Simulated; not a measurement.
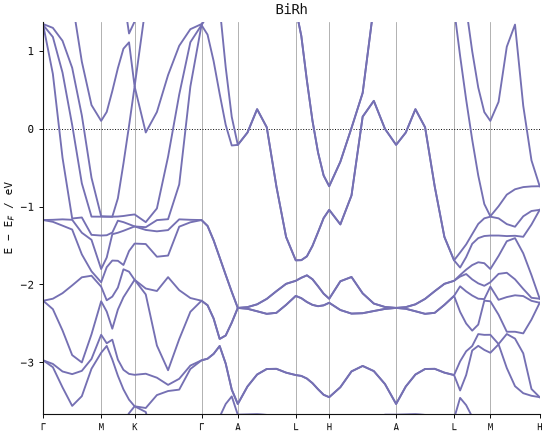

Band structure. Energies are counted from the Fermi level. The path runs straight from each named point to the next. The path has few k points, so lines between them are rough.

Which Bravais lattice do the labels of the path belong to?

Answer. A hexagonal (primitive) lattice: the path Γ–M–K–Γ–A–L–H–A–L–M–H runs through the special points of its Brillouin zone.

The input:

```
crystal:
  lattice:
    - [4.088996, 0.0, 0.0]
    - [-2.044498, 3.541177, 0.0]
    - [0.0, 0.0, 5.656079]
  atoms:
    - { symbol: Rh, position: [0.0, 0.0, 0.0] }
    - { symbol: Rh, position: [0.0, 0.0, 0.5] }
    - { symbol: Bi, position: [0.33333, 0.66667, 0.25] }
    - { symbol: Bi, position: [0.66666, 0.33333, 0.75] }
  symmetry: { tolerance: 0.0003 }
kpoints:
  mp_grid: { grid: [7, 7, 5], shift: [0, 0, 0] }
  band_path:
    path:
      - [0.0, 0.0, 0.0]
      - [0.5, 0.0, 0.0]
      - [0.33333333, 0.33333333, 0.0]
      - [0.0, 0.0, 0.0]
      - [0.0, 0.0, 0.5]
      - [0.5, 0.0, 0.5]
      - [0.33333333, 0.33333333, 0.5]
      - [0.0, 0.0, 0.5]
      - [0.5, 0.0, 0.5]
      - [0.5, 0.0, 0.0]
      - [0.33333333, 0.33333333, 0.5]
    npoints: 6
magnetization:
  spin_polarized: false
scf:
  occupations: { method: methfessel_paxton, width: 0.043 }
  lower_state_search: "off"
  max_iter: 200
hamiltonian:
  pseudopotentials: { kind: paw }
  xc: r2scan
basis:
  ecutwfc: 500
  fft_grid_basis: typed
output:
  forces: true
  stress: true
  eigenvalues: true
  bader: true
  populations: true
  elf: true
  write_potential: true
  volumetric_format: npy
  dos:
    e_range: [-12, 8]
    de: 0.05
    projected: { site_lists: { Bi: [Bi], Rh: [Rh] } }
checkpoint:
  read: saved_state
```

Is there a gap at the Fermi level?

Answer. A metal: bands cross the Fermi level along this path.

Spin-orbit coupling is left out, which matters for Bi.

The run behind this (4 atoms in its input) took 28 s of wall time on one thread (processor not recorded). The program was a development build.
